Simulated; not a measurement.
**Ti$_{4}$Al$_{2}$CN: densities and their changes**

Space group P-3m1. The cell comes from a database of computed structures, not from a measurement.

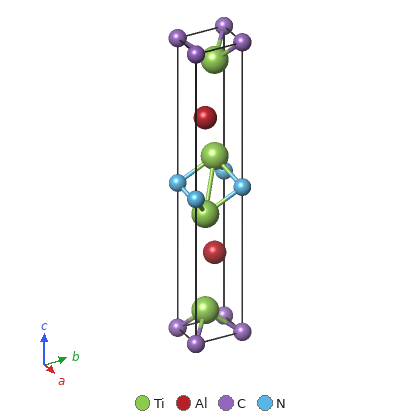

The conventional cell.

Input file:

```
crystal:
  lattice:
    - [3.03741204, 0.0, 0.0]
    - [-1.51870602, 2.6304759884, 0.0]
    - [0.0, 0.0, 13.643711]
  atoms:
    - { symbol: Ti, position: [0.66666667, 0.33333333, 0.416157] }
    - { symbol: Ti, position: [0.33333333, 0.66666667, 0.583843] }
    - { symbol: Ti, position: [0.33333333, 0.66666667, 0.915652] }
    - { symbol: Ti, position: [0.66666667, 0.33333333, 0.084348] }
    - { symbol: Al, position: [0.66666667, 0.33333333, 0.74897] }
    - { symbol: Al, position: [0.33333333, 0.66666667, 0.25103] }
    - { symbol: C, position: [0.0, 0.0, 0.0] }
    - { symbol: "N", position: [0.0, 0.0, 0.5] }
basis:
  ecutwfc: 420
  fft_grid_basis: typed
kpoints:
  mp_grid: { grid: [9, 9, 2] }
hamiltonian:
  xc: pbe
  pseudopotentials: { kind: paw }
scf:
  occupations: { method: gaussian, width: 0.05 }
output:
  forces: true
  stress: true
  eigenvalues: true
  bader: true
  write_density: true
  volumetric_format: npy
  elf: true
```

Command:

```sh
dft run input.yaml --threads 2 --pin off --max-ram 4096MiB --backend cpu --events-out ev --progress --plain --runs-dir out
```

The picture shows the conventional cell (a = 3.04 Å, b = 3.04 Å, c = 13.64 Å, α = 90.00°, β = 90.00°, γ = 120.00°).

Level of theory: DFT PBE, scalar-relativistic, plane waves, PAW.

Core electrons are frozen (PAW), so the maps are meaningful between the atoms, not at the nuclei.

### 1. Bonding charge

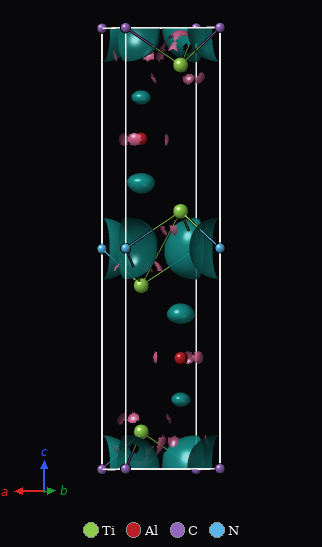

Density of the crystal less the sum of free-atom densities: teal surfaces at +0.05 and pink ones at −0.05 e/Å³, in the conventional cell seen at an oblique angle (the regions close to the nuclei are left out). Cores are masked to 1.0 Å (Ti), 0.8 Å (Al), 0.6 Å (C) and 0.6 Å (N).

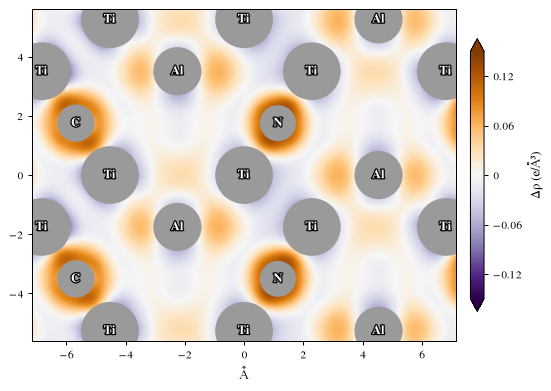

Second picture: a map on the (110) plane of the conventional cell, with grey discs over the atomic cores.

Question: Read the map: where is density gained and where lost?

Answer: N–Ti (2.09 Å): Δρ is +0.05 e/Å³ at the midpoint (close to a masked core, so read it with care).
- C–Ti (2.10 Å): Δρ is +0.08 e/Å³ at the midpoint (close to a masked core, so read it with care).
- Al–Ti (2.86 Å): Δρ is +0.02 e/Å³ at the midpoint.
- Ti–Ti (2.88 Å): Δρ is −0.02 e/Å³ at the midpoint.
- Over the whole cell, outside the masked cores, the largest gain lies at the edge of the masked core of N, and the largest loss lies at the edge of the masked core of Ti.
- In all about 0.19 e an atom is rearranged against the free atoms.
- Bader charges: Ti +1.31, Al −0.73, C −1.95 and N −1.83 e.

### 2. Moving an atom

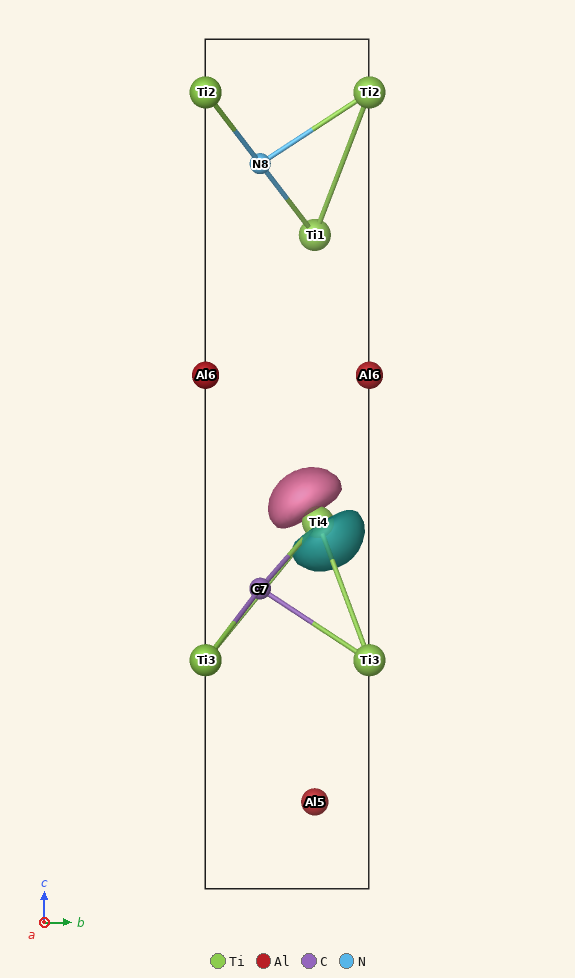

Ti$_{4}$Al$_{2}$CN: one atom of the 8-atom cell (and its periodic copies) was moved a little. Density after less density before, teal at +0.5 and pink at −0.5 e/Å³, seen along the a axis; cell a = 3.04 Å, b = 3.04 Å, c = 13.64 Å, α = 90.00°, β = 90.00°, γ = 120.00°. The lobes lie largely inside the PAW sphere, where the density is a smoothed one.

Question: Which atom moved, and which way?

Answer: Ti4 moved towards the teal lobe, down and to the right in the picture. In the run the shift was 0.10 Å roughly along [1 2 −1] in the axes of the cell drawn.

Question: How much does the computed force on the atom change?

Answer: The force on it changes by 1.60 eV/Å along the move, against it: a stiffness of about 16 eV/Å² for this sublattice shift.

### 3. Taking out a sublattice

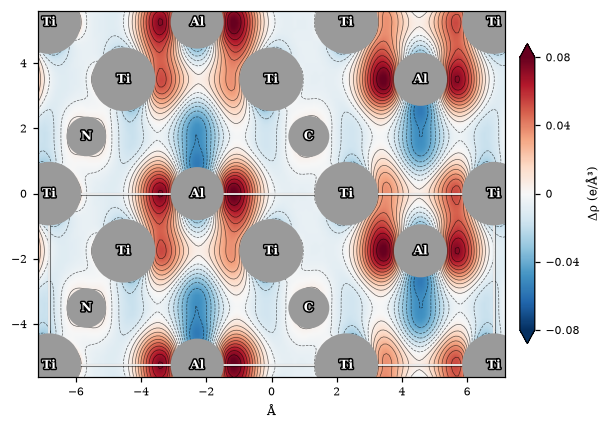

Density of the crystal less the densities of its Al sublattice and of the rest (Ti, C and N), each computed alone with the atoms in place (the rest with spin, the Al sublattice without): a map on the (110) plane of the conventional cell, with grey discs over the atomic cores. Cores are masked to 1.0 Å (Ti), 0.8 Å (Al), 0.6 Å (C) and 0.6 Å (N).

Question: What does the difference density show?

Answer: Over the whole cell, outside the masked cores, the largest gain, 0.08 e/Å³, lies 1.2 Å from an aluminium nucleus, and the largest loss, 0.06 e/Å³, lies 0.9 Å from an aluminium nucleus. About 0.5 e is rearranged for each Al atom. By Bader's partition Al carries −0.73 e, so it takes electrons from the rest.

Question: What is E(crystal) − E(Al sublattice) − E(rest) for each Al atom?

Answer: E(crystal) − E(Al sublattice) − E(rest) is −3.6 eV for each Al atom (negative: bound). The references are the frozen sublattices, not the elements, so this isn't a formation energy. A moment in a sublattice run without spin would make it less negative.

Cost: 4 timed runs behind this (inputs of 2 to 8 atoms) took 7 to 89 s of wall time each, on 2 threads of Arm Neoverse N1. The hosts were shared, so the times are rough. The program was a development build.
